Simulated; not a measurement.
# How the lattice of Pb takes up heat

Lead (Pb) in the cubic space group Fm3̄m, a = 4.880 Å. The phonons behind the curve were computed with LDA by density-functional perturbation theory on 4 × 4 × 4 wavevectors (a plane-wave cutoff of 420 eV and 20 × 20 × 20 k-points), at the computed lattice constants.

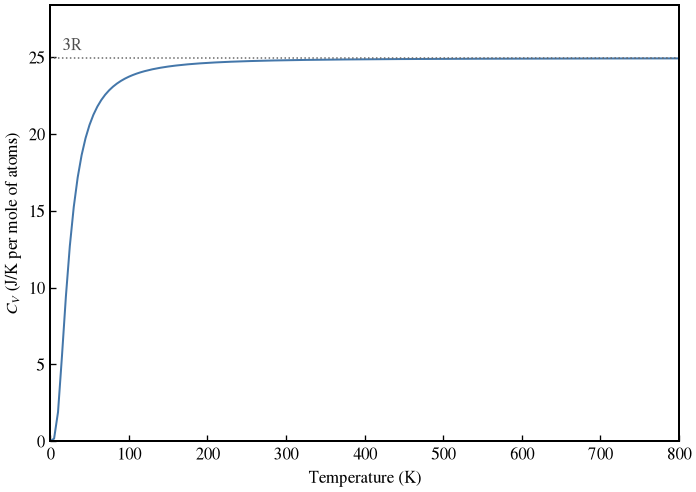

At 300 K the heat capacity is 24.8 J/K per mole of atoms, 99 % of the classical 3R = 24.9. It passes half of the classical value at 25 K. The highest phonon frequency is 80 cm⁻¹, which corresponds to 115 K: far below that temperature the stiffest modes are hardly excited. The calculation is harmonic and at constant volume, so a measured heat capacity at constant pressure lies somewhat higher at high temperature.

Cost of the run (DFPT phonons, LDA, Pb, 1 atom, k-mesh 20×20×20, cutoff 420 eV, q-mesh 4×4×4): 6.5 min of wall time on 4 threads of Intel Xeon at 2.70GHz, shared host.
